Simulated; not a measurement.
# ZrO2 (P2_1/c): Li_i (void), q = +1, part 2 of 2

One charge state (+1) of a interstitial in ZrO2 (P2_1/c), run in a cell of 96 host atoms with 1 Li put in.

Plane-wave PAW DFT, r2SCAN; relaxation and single points of a defect supercell at fixed charge in a uniform background.

So far: The starting structure; Relaxing the atoms, r2SCAN.

### 3. Single point on the relaxed structure

Level of this step: plane-wave PAW DFT, r2SCAN; single point of a charged defect supercell on the structure relaxed with r2SCAN; PAW set soft_1.

Defect states can disperse in a cell of this size, so the energy is taken again at a 2×2×2 shifted mesh, on the relaxed structure. This run also reports how far each state near the gap is spread.

The sampling is now a 2×2×2 shifted mesh.

File qp1.point/input.yaml:

```yaml
crystal:
  checkpoint: "../qp1.relax.run"
  host: checkpoint
total_charge: 1
basis:
  ecutwfc: 500
  xc_grid: 2
hamiltonian:
  xc: r2scan
  pseudopotentials: { kind: paw, paw: { folder: soft_1 } }
kpoints:
  mp_grid: { grid: [2, 2, 2], shift: [0.5, 0.5, 0.5] }
scf:
  occupations: { method: fermi_dirac, width: 0.01 }
  max_iter: 80
output:
  forces: true
  eigenvalues: true
  charged_corrections:
    epsilon: [[5.41, 0.0, 0.17], [0.0, 5.46, 0.0], [0.17, 0.0, 5.06]]
    static_epsilon: [[24.57, 0.0, 1.56], [0.0, 22.75, 0.0], [1.56, 0.0, 17.9]]
    defect_position: [0.042245, 0.490765, 0.254874]
  eigenstates: { localisation: true }
  populations: true
  band_densities: [{ bands: [v1, v1] }, { bands: [c1, c1] }]
  write_density: true
  write_potential: true
  volumetric_format: npy
  elf: true
checkpoint:
  read: "../qp1.relax.run"
  write: "../qp1.point.run"
  compress: false
  write_wavefunctions: false
  write_every: 100000
```

The run is started by

```console
$ dft run input.yaml --threads 4 --pin off --max-ram 15073MiB --backend cpu --events-out ev --progress --plain --runs-dir out
```

Numbers of over 12 decimals in the logs are rounded to 6 here.

The program printed:

```text
[...]
crystal.checkpoint: the structure is that of <dir>, a `relax` run, at its step 8: its result, under r2scan at a charge of 1 e; 97 atoms read, 0 with a starting moment; crystal.structure_sha256 for this input is
[...]
Crystal: 97 atoms, lattice volume = 1132.759 Å³
Basis set: ecut = 500 eV, 28759 PW (Γ), exchange–correlation on 160×160×160 points (8 copies of the dense FFT grid, shifted against one another)
Bands: 482, of which v1, the nominal top of the filled ones, is band 385 counted from 1 (384 counted from 0)
Symmetry: 1 space group operations
[...]
k-points: 4 of 8 (time reversal used)
[...]
SCF iter   4: F=-171042.770656 eV  HF=-171042.770656 eV  |F-HF|=8.41e-9  |Δ(HF+E_count)|=   2.54e-8  Δρ=1.67e-6  dr2=1.79e-8  dr2_τ=2.11e-9  ethr=1.30e-11  ⟨swp⟩=10.5  Hψ=12304  notcnv=0
SCF 1 converged in 4 iterations: F = -171042.770656 eV  dr2 = 1.79e-8
[...]
SCF converged after 4 iterations
Free energy (F): -171042.770656 eV
[...]
Internal energy: -171042.770656 eV  (E = F + TS)
E sigma→0 (E₀):  -171042.770656 eV
Fermi energy:    12.148704 eV
[...]
--- Forces (eV/Å), atoms counted from 1 ---
  atom   1  Zr    -0.00409534    -0.00288181    -0.00935711
  atom   2  Zr    -0.00155949    -0.00071844    -0.00156336
  [... 5 atoms left out ...]
  atom   8  O      0.00329569    -0.00046950     0.00990419
  [... 18 atoms left out ...]
  atom  27  Zr     0.00472590    -0.00692820    -0.00779141
  atom  28  Zr    -0.00761157     0.00022522    -0.00063887
  atom  29  O     -0.00845891     0.01299397     0.00817719
  atom  30  O      0.00389174     0.00083342    -0.00144522
  [... 2 atoms left out ...]
  atom  33  O     -0.00034543     0.00573752    -0.00309992
  [... 15 atoms left out ...]
  atom  49  Zr     0.00112064     0.00817880    -0.00515830
  [... 9 atoms left out ...]
  atom  59  O      0.00012702    -0.00585779     0.00676941
  atom  60  O      0.00030074    -0.00790550    -0.00417827
  [... 36 atoms left out ...]
  atom  97  Li     0.00915009     0.00820047     0.00563805
  max |Σ_I F_I| component: 1.48e-3 eV/Å
[...]
F Makov-Payne    = n/a  (the rows are of the electrons' constant alone; dft place-levels tells what screens the charge)
[...]
--- Band table (eV) ---
[...]
[... further k-points left out ...]
--- Löwdin populations: 97 sites ---
  site symbol       q [e]
     0     Zr     10.4413
     1     Zr     10.4325
  [... 5 atoms left out ...]
     7      O      6.8014
  [... 18 atoms left out ...]
    26     Zr     10.4398
    27     Zr     10.5225
    28      O      6.7868
    29      O      6.7395
  [... 2 atoms left out ...]
    32      O      6.7538
  [... 15 atoms left out ...]
    48     Zr     10.4737
  [... 9 atoms left out ...]
    58      O      6.7888
    59      O      6.7568
  [... 36 atoms left out ...]
    96     Li      2.2536
  spilling = 0.004184 (of n_electrons = 770.000000)
--- Band densities, each state counted as filled ---
  window                                       electrons  max residual (eV)  cut levels
  bands: [v1, v1]                               2.000000             3.4e-9           0
  bands: [c1, c1]                               2.000000             1.1e-4           0
```

Run time: 5.9 min. Hardware: 4 threads of Intel Xeon Platinum 8259CL at 2.50GHz (Skylake/Cascade Lake), shared host; peak memory 11 GiB; 22 min of CPU time.

Under r2SCAN at a 2×2×2 shifted mesh the largest force component on this structure is 0.01 eV/Å.

States next to the filling edge at the first k-point, on the run's own zero (eigenstates.tsv). The participation number counts the atoms that a state is spread over, of 97; bands count from 0.

```csv
spin,band,energy (eV),occupation,participation,largest share on,share
both,379,9.634,2.00,51.6,O6,0.04
both,380,9.664,2.00,39.4,O60,0.07
both,381,9.748,2.00,63.3,O83,0.03
both,382,9.777,2.00,41.0,O60,0.05
both,383,9.945,2.00,34.4,O60,0.05
both,384,9.971,2.00,36.8,O36,0.04
both,385,14.350,0.00,59.1,Zr49,0.04
both,386,14.441,0.00,60.0,Zr28,0.04
both,387,14.552,0.00,54.8,Zr28,0.04
both,388,14.644,0.00,44.7,Zr28,0.08
both,389,14.656,0.00,38.8,Zr49,0.08
```

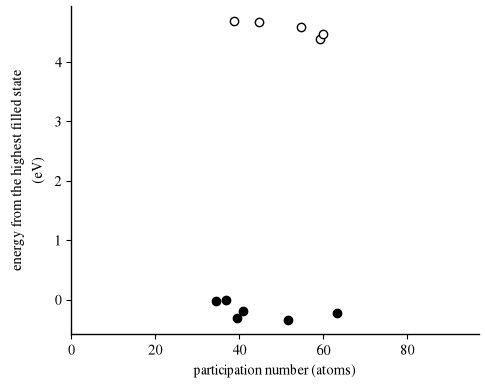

States next to the filling edge at the first k-point: energy against spread. Filled marks are occupied, open marks empty.

Under r2SCAN at the first k-point of a 2×2×2 shifted mesh, the highest filled state is spread over 37 of 97 atoms, and the lowest empty one, 4.38 eV above it, is spread over 59 of 97 atoms.

Löwdin populations of the atoms near the centre, and their excess over far atoms of the same element, which can also hold differences between inequivalent host sites (the log counts sites from 0):

```csv
atom,distance from the centre (Å),electrons,excess
Li97,0.27,2.254,-
O30,1.94,6.739,0.021
O29,1.94,6.787,0.069
O60,1.99,6.757,0.039
O59,2.03,6.789,0.071
O8,2.13,6.801,0.083
Zr28,2.25,10.523,0.088
Zr49,2.73,10.474,0.039
```

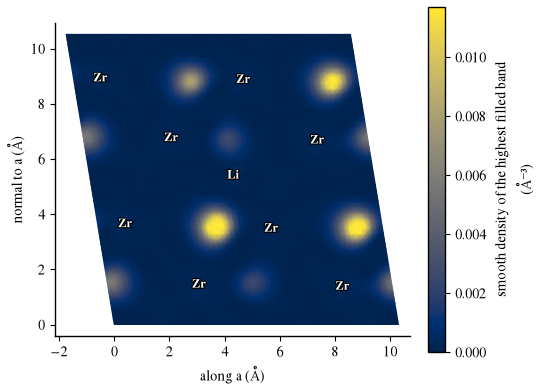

Smooth density of the highest filled band in the ac plane at fractional y = 0.491, through the centre, with atoms of Zr and Li within 0.45 Å of it.

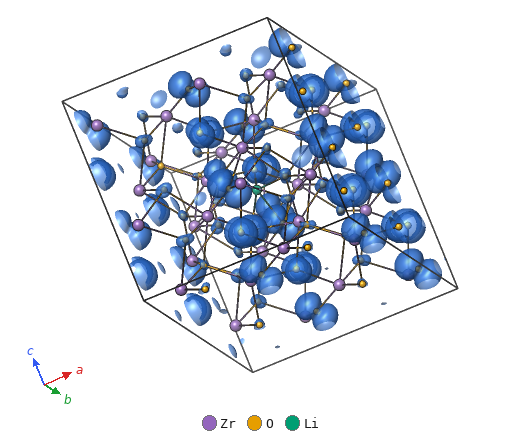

Surface of smooth density of the highest filled band = 0.0058 Å⁻³, which holds about 70 % of the integral of its size. Bonds to atoms that aren't drawn are left out.

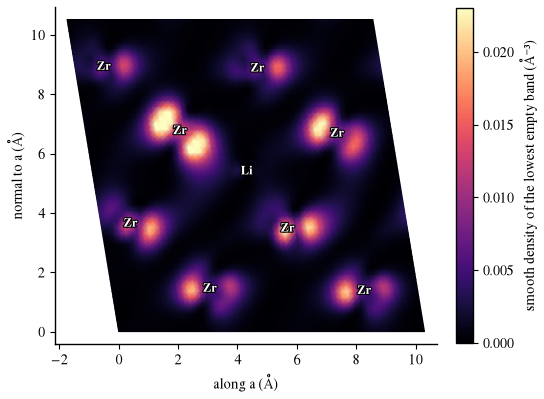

Smooth density of the lowest empty band in the ac plane at fractional y = 0.491, through the centre, with atoms of Zr and Li within 0.45 Å of it.

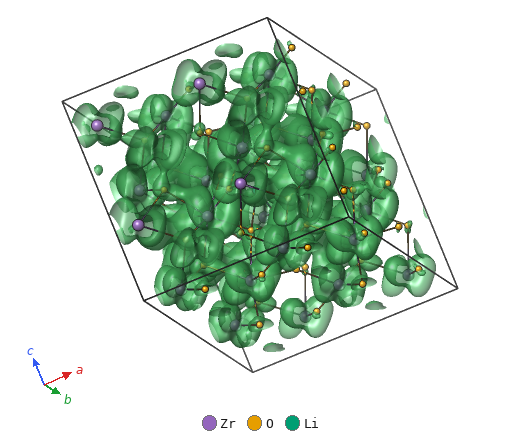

Surface of smooth density of the lowest empty band = 0.0022 Å⁻³, which holds about 70 % of the integral of its size. Bonds to atoms that aren't drawn are left out.

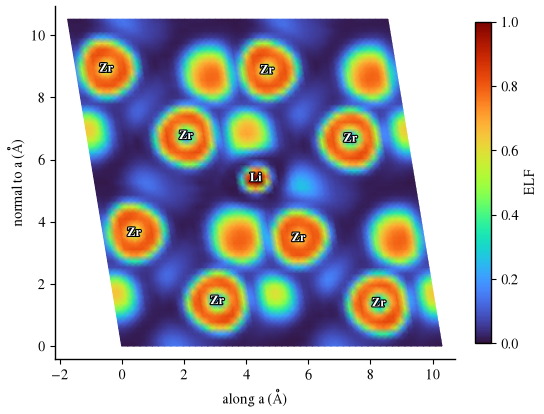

ELF in the ac plane at fractional y = 0.491, through the centre, with atoms of Zr and Li within 0.45 Å of it. It is the smooth field of the valence electrons, not physical close to the nuclei.

From the caveats of place-levels on the r2SCAN run of this state at a 2×2×2 shifted mesh, each cut to its opening words:

- charge +1: it parts from the run at its places by a charge that spreads by about 4.4 Å along one vector (1.8 Å or more is wide), by its potential at epsilon [[5.41, 0, [...]
- charge +1: its displacements don't fall off away from the defect: farther atoms stand 0.017 Å off the host's places

### 4. Summary of results

| Quantity | Value |
| --- | --- |
| charge | +1 |
| total moment | none, the run has no spin polarisation |
| energy gained in the first finished relaxation of this state as set up | 3.58 eV, from the start as set up |
| largest displacement from the places given at the start | 0.27 Å |
| neighbours of Li97 | O 1.81, O 1.87, O 2.08, O 2.11, O 2.19, Zr 2.44 Å |
| highest filled state at the first k-point | spread over 37 of 97 atoms |
| lowest empty state at the first k-point | 4.38 eV above it, spread over 59 of 97 atoms |

At charge +1 the cell relaxes by 3.58 eV from its start (a figure that depends in part on that start) in its first finished relaxation; after the last one (r2SCAN) atoms stand up to 0.27 Å from the places given at the start; at the first k-point the highest filled state is spread over 37 of 97 atoms and the lowest empty one lies 4.38 eV above it. place-levels (r2SCAN) holds charge +1 at 0 μB, and puts (+1/0) at 4.15 eV above the valence top, with a gap of 4.16 eV. The energy fell by 3.582 eV from the randomly displaced start; against the sites as typed, Li97 ends farthest off, by 0.27 Å, once the mean shift is taken out. Against a neutral run at the same places, place-levels reads the difference in charge as wide (4.36 Å where it is widest against the cell, wide from 1.76 Å); the carrier so read can be that of either run. What this leaves open: r2SCAN makes the gap too small and tends to spread out bound carriers.

[Logs are printed without paths, hosts, clocks, repeated set-up lines and the standing remarks that a program may print on its own settings, such as how far it seeks lower states.]

[Hosts, paths, dates, database ids (printed as entryN), source tags and the programs' standing remarks are cut or masked in the printed files.]

[A defect's name tells the site on which it was built; relaxed atoms can leave that site.]

[For some hosts the program warned that the k-mesh of the response run may be too coarse for force constants and the static dielectric constant; such warnings are not shown here.]
